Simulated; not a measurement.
# Refractive index and extinction of WS₂

Tungstenite (WS₂) in the hexagonal space group P6₃/mmc, with a = 3.180 Å and c = 12.500 Å. The program computed the response with r²SCAN, for independent particles, on a mesh of 9 × 9 × 2 k-points, with Gaussian lines of 0.17 eV full width. The curves follow from the dielectric function for the field across the optic axis.

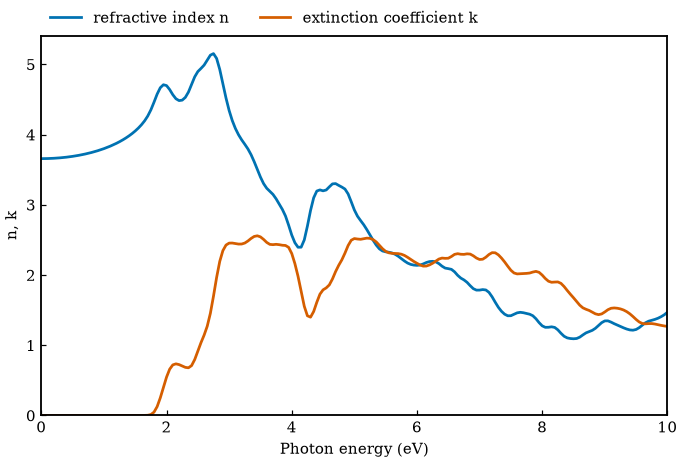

Far below the gap n is 3.66, and at 1 eV it has grown to 3.80. The smallest vertical gap on the mesh is 1.86 eV. n is largest at 2.8 eV, with 5.15. Past its maximum n falls steeply while k is large: the anomalous dispersion of a strong absorption band.

Weak waves in the curves can still stem from the k-mesh. Excitons are missing, so measured absorption is stronger near its onset. Local fields are left out too. The smallest gap of all, 1.30 eV on the mesh, is indirect; the weak absorption that sets in there needs phonons and is missing here. r²SCAN as a rule gives too small a gap, while the missing spin–orbit coupling, sizeable for W, as a rule widens it.

Run time: 61 s on 4 threads of Arm Neoverse V2, shared host (SCF and optical response, r2SCAN, WS2, 6 atoms, k-mesh 8×8×2, cutoff 500 eV, dense mesh 9×9×2).
